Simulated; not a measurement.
# Relaxation around Cd on the B site in BP

Cd on the B site in BP, a crystal with space group F4̄3m: charge state +1, in a supercell of 54 atoms whose total spin moment was set to 2 μB. The atoms were relaxed with r²SCAN.

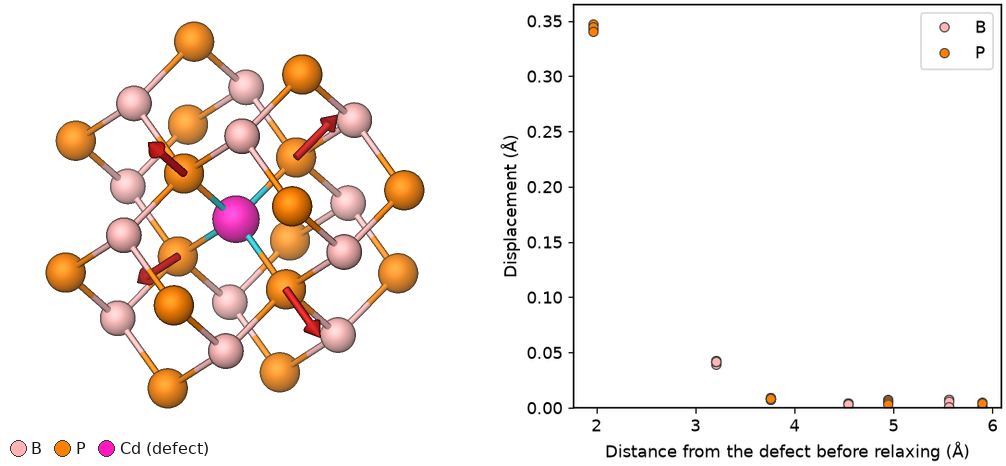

Left: the surroundings of the defect before relaxing, with arrows 4 times as long as the displacements. Right: how far each other atom moves.

The nearest neighbours of the Cd atom are four P. Their distance from it grows from 1.96 to 2.31 Å on average. The largest displacement of another atom is 0.35 Å; beyond 4.8 Å, half the shortest distance between a defect and its periodic image, no atom moves by more than 0.01 Å.

The run (relaxation of atoms, r2SCAN, spin-polarised, CdB26P27, 54 atoms, charge +1, k-mesh 2×2×2, cutoff 500 eV) took 6.4 min on 4 threads of Arm Neoverse V1, shared host.
